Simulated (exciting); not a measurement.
**SiO2 (Quartz): the Si L₂,₃ edge from the Bethe–Salpeter equation**

How far do the exchange and direct terms reshape the Si L₂,₃ edge of SiO2 (Quartz)?

Main program and level: exciting sodium; X-ray absorption, core-level Bethe-Salpeter equation, exchange and statically screened direct term, Tamm-Dancoff, all-electron LAPW+lo PBEsol.

## 1. Set-up

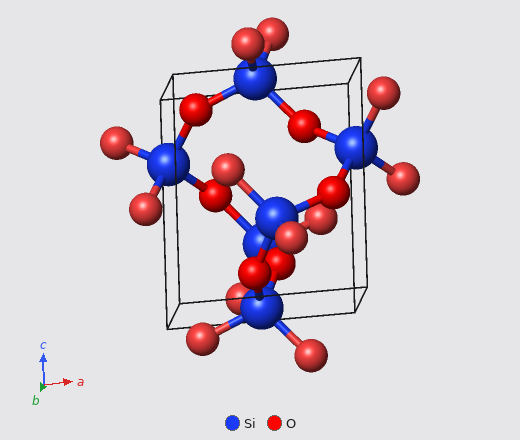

Start, viewed from a free direction; silicon blue, oxygen red. Some periodic images of atoms are drawn too.

As a file:

```cif
data_structure
_symmetry_space_group_name_H-M 'P3_121'
_symmetry_Int_Tables_number 152
_cell_length_a 4.9158
_cell_length_b 4.9158
_cell_length_c 5.4091
_cell_angle_alpha 90.000
_cell_angle_beta 90.000
_cell_angle_gamma 120.000
_cell_volume 113.20
loop_
_atom_site_label
_atom_site_type_symbol
_atom_site_symmetry_multiplicity
_atom_site_Wyckoff_symbol
_atom_site_fract_x
_atom_site_fract_y
_atom_site_fract_z
_atom_site_occupancy
Si1 Si 3 a 0.46970 0.46970 0.00000 1
O1 O 6 c 0.85380 0.26800 0.45233 1
```

Differences between curves are given as r.m.s. difference over r.m.s. height.

## 2. The self-consistent potential

The species files are the program's own, with muffin-tin radii set in the input.

input.xml reads:

```
<input>
  <title>SiO2</title>
  <structure speciespath="." autormt="false" epslat="1.0e-5">
    <crystal>
      <basevect>9.2895156817 0.0000000000 0.0000000000</basevect>
      <basevect>-4.6447578409 8.0449565692 0.0000000000</basevect>
      <basevect>0.0000000000 0.0000000000 10.2217175788</basevect>
    </crystal>
    <species speciesfile="Si.xml" rmt="1.708">
      <atom coord="0.4697000000 0.4697000000 0.0000000000"/>
      <atom coord="0.0000000000 0.5303000000 0.6666666667"/>
      <atom coord="0.5303000000 0.0000000000 0.3333333333"/>
    </species>
    <species speciesfile="O.xml" rmt="1.238">
      <atom coord="0.8538000000 0.2680000000 0.4523333333"/>
      <atom coord="0.7320000000 0.5858000000 0.7856666667"/>
      <atom coord="0.4142000000 0.1462000000 0.1190000000"/>
      <atom coord="0.2680000000 0.8538000000 0.5476666667"/>
      <atom coord="0.5858000000 0.7320000000 0.2143333333"/>
      <atom coord="0.1462000000 0.4142000000 0.8810000000"/>
    </species>
  </structure>
  <groundstate do="fromscratch" xctype="GGA_PBE_SOL" ngridk="3 3 3" rgkmax="6.5" gmaxvr="14" nempty="8" swidth="0.001" maxscl="100" epsengy="1e-5"/>
</input>
```

Run with:

```
$ OMP_NUM_THREADS=1 mpirun -n 4 exciting
```

Log:

```text
EXCITING SODIUM started
********************************************************************************
* Ground-state run starting from atomic densities                              *
********************************************************************************
+ Starting initialization                                                      +
 Lattice vectors (cartesian) :
      9.2895156817      0.0000000000      0.0000000000
     -4.6447578409      8.0449565692      0.0000000000
      0.0000000000      0.0000000000     10.2217175788
 Reciprocal lattice vectors (cartesian) :
      0.6763738307      0.3905046132     -0.0000000000
      0.0000000000      0.7810092265      0.0000000000
      0.0000000000     -0.0000000000      0.6146897778
 Unit cell volume                           :     763.9072882326
 Brillouin zone volume                      :       0.3247124583
 Species :    1 (Si)
     parameters loaded from                 :    Si.xml
     name                                   :    silicon
     nuclear charge                         :     -14.00000000
     electronic charge                      :      14.00000000
     atomic mass                            :   51196.73454000
     muffin-tin radius                      :       1.70800000
     # of radial points in muffin-tin       :     300
     atomic positions (lattice) :
       1 :   0.00000000  0.00000000  0.00000000
       2 :   0.53030000  0.06060000  0.66666667
       3 :   0.06060000  0.53030000  0.33333333
 Species :    2 (O)
     parameters loaded from                 :    O.xml
     name                                   :    oxygen
     nuclear charge                         :      -8.00000000
     electronic charge                      :       8.00000000
     atomic mass                            :   29165.12203000
     muffin-tin radius                      :       1.23800000
     # of radial points in muffin-tin       :     250
     atomic positions (lattice) :
       1 :   0.38410000  0.79830000  0.45233333
       2 :   0.26230000  0.11610000  0.78566667
       3 :   0.94450000  0.67650000  0.11900000
       4 :   0.79830000  0.38410000  0.54766667
       5 :   0.11610000  0.26230000  0.21433333
       6 :   0.67650000  0.94450000  0.88100000
 Total number of atoms per unit cell        :       9
 Spin treatment                             :    spin-unpolarised
 Number of Bravais lattice symmetries       :      24
 Number of crystal symmetries               :       6
 k-point grid                               :       3    3    3
 Total number of k-points                   :       9
 k-point set is reduced with crystal symmetries
 R^MT_min * |G+k|_max (rgkmax)              :       6.50000000
 Species with R^MT_min                      :       2 (O)
 Maximum |G+k| for APW functions            :       5.25040388
 Maximum |G| for potential and density      :      14.00000000
 G-vector grid sizes                        :      45    45    48
 Total number of G-vectors                  :   35343
 Maximum angular momentum used for
     APW functions                          :       8
     computing H and O matrix elements      :       8
     potential and density                  :       8
     inner part of muffin-tin               :       2
 Total nuclear charge                       :     -90.00000000
 Total electronic charge                    :      90.00000000
 Total core charge                          :      42.00000000
 Total valence charge                       :      48.00000000
 Number of empty states                     :       8
 Total number of valence states             :      33
 Maximum Hamiltonian size                   :    1914
 Maximum number of plane-waves              :    1878
 Total number of local-orbitals             :      36
 Exchange-correlation type                  :      22
     PBEsol, Phys. Rev. Lett. 100, 136406 (2008)
     Generalised gradient approximation (GGA)
 Smearing scheme                            :    Gaussian
 Smearing width                             :       0.00100000
 Using multisecant Broyden potential mixing
+ Ending initialization                                                        +
********************************************************************************
* Groundstate module started                                                   *
********************************************************************************
 Output level for this task is set to normal
+ Self-consistent loop started                                                 +
 Density and potential initialised from atomic data
+ SCF iteration number :    1                                                  +
 Total energy                               :     -1334.34199597
 _______________________________________________________________
 Fermi energy                               :         0.08501513
 Kinetic energy                             :      1314.27250924
 Coulomb energy                             :     -2535.73662413
 Exchange energy                            :      -109.02314767
 Correlation energy                         :        -3.85473342
 DOS at Fermi energy (states/Ha/cell)       :         0.00000000
 Electron charges :
     core                                   :        42.00000000
     core leakage                           :         0.05256531
     valence                                :        48.00000000
     interstitial                           :        18.32491903
     charge in muffin-tin spheres :
                  atom     1    Si          :        11.08270703
                  atom     2    Si          :        11.08270703
                  atom     3    Si          :        11.08270703
                  atom     4     O          :         6.40449331
                  atom     5     O          :         6.40449331
                  atom     6     O          :         6.40449331
                  atom     7     O          :         6.40449331
                  atom     8     O          :         6.40449331
                  atom     9     O          :         6.40449331
     total charge in muffin-tins            :        71.67508097
     total charge                           :        90.00000000
 Estimated fundamental gap                  :         0.29136336
        valence-band maximum at    3      0.3333  0.3333  0.0000
     conduction-band minimum at    1      0.0000  0.0000  0.0000
[... further iterations ...]
| Convergence targets achieved. Performing final SCF iteration                 +
 Total energy                               :     -1319.09477229
 _______________________________________________________________
 Fermi energy                               :         0.16052594
 Kinetic energy                             :      1320.10900586
 Coulomb energy                             :     -2527.90657994
 Exchange energy                            :      -107.43749828
 Correlation energy                         :        -3.85969993
 DOS at Fermi energy (states/Ha/cell)       :         0.00000000
 Electron charges :
     core                                   :        42.00000000
     core leakage                           :         0.04994051
     valence                                :        48.00000000
     interstitial                           :        20.27472015
     charge in muffin-tin spheres :
                  atom     1    Si          :        11.28245931
                  atom     2    Si          :        11.28245931
                  atom     3    Si          :        11.28245931
                  atom     4     O          :         5.97965032
                  atom     5     O          :         5.97965032
                  atom     6     O          :         5.97965032
                  atom     7     O          :         5.97965032
                  atom     8     O          :         5.97965032
                  atom     9     O          :         5.97965032
     total charge in muffin-tins            :        69.72527985
     total charge                           :        90.00000000
 Estimated fundamental gap                  :         0.21621932
        valence-band maximum at    3      0.3333  0.3333  0.0000
     conduction-band minimum at    1      0.0000  0.0000  0.0000
+ Self-consistent loop stopped                                                 +
 STATE.OUT is written
********************************************************************************
* Groundstate module stopped                                                   *
********************************************************************************
 Total time spent (seconds)                 :       445.84
| EXCITING SODIUM stopped                                                      =
```

Elapsed: 7.5 min, on 4 MPI ranks of Arm Neoverse V1, shared host.

The mesh shows a gap of 5.88 eV. Core levels (Dirac, from the valence top):

| atom | level | energy (eV) |
| --- | --- | --- |
| Si | 1s1/2 | -1774.9 |
| Si | 2s1/2 | -131.7 |
| Si | 2p1/2 | -88.5 |
| Si | 2p3/2 | -87.8 |
| O | 1s1/2 | -501.8 |

## 3. A richer basis for the empty states

Each species file gets more local orbitals, built from u and its energy derivative at 0.15 Ha and u at 0.9 Ha.

input.xml is that of step 2.

SPECIES.xml, added lines reads:

```
<lo l="L">  <!-- L = 0, 1, 2 -->
  <wf matchingOrder="0" trialEnergy="0.1500" searchE="false"/>
  <wf matchingOrder="1" trialEnergy="0.1500" searchE="false"/>
  <wf matchingOrder="0" trialEnergy="0.9000" searchE="false"/>
</lo>
```

Run with:

```
$ OMP_NUM_THREADS=1 mpirun -n 4 exciting
```

Log:

```text
EXCITING SODIUM started
********************************************************************************
* Ground-state run starting from atomic densities                              *
********************************************************************************
+ Starting initialization                                                      +
[... lattice and species ...]
 Spin treatment                             :    spin-unpolarised
 Number of Bravais lattice symmetries       :      24
[...]
valence-band maximum at    4      0.6667  0.6667  0.0000
     conduction-band minimum at    1      0.0000  0.0000  0.0000
+ Self-consistent loop stopped                                                 +
 STATE.OUT is written
********************************************************************************
* Groundstate module stopped                                                   *
********************************************************************************
 Total time spent (seconds)                 :       437.32
| EXCITING SODIUM stopped                                                      =
[key lines of the parts left out:]
Total energy                               :     -1319.09781104
Fermi energy                               :         0.16089186
```

It took 7.3 min on 4 MPI ranks.

Against the first ground state the total energy moves by -9 meV an atom and the gap by 0.00 eV.

[end of part 1 of 3]

[Banner, clock and machine lines of the logs are left out without a mark of their own.]

[Logs are printed without paths, hosts, clocks, repeated set-up lines and the standing remarks that a program may print on its own settings, such as how far it seeks lower states.]

[Hosts, paths, dates, database ids (printed as entryN), source tags and the programs' standing remarks are cut or masked in the printed files.]
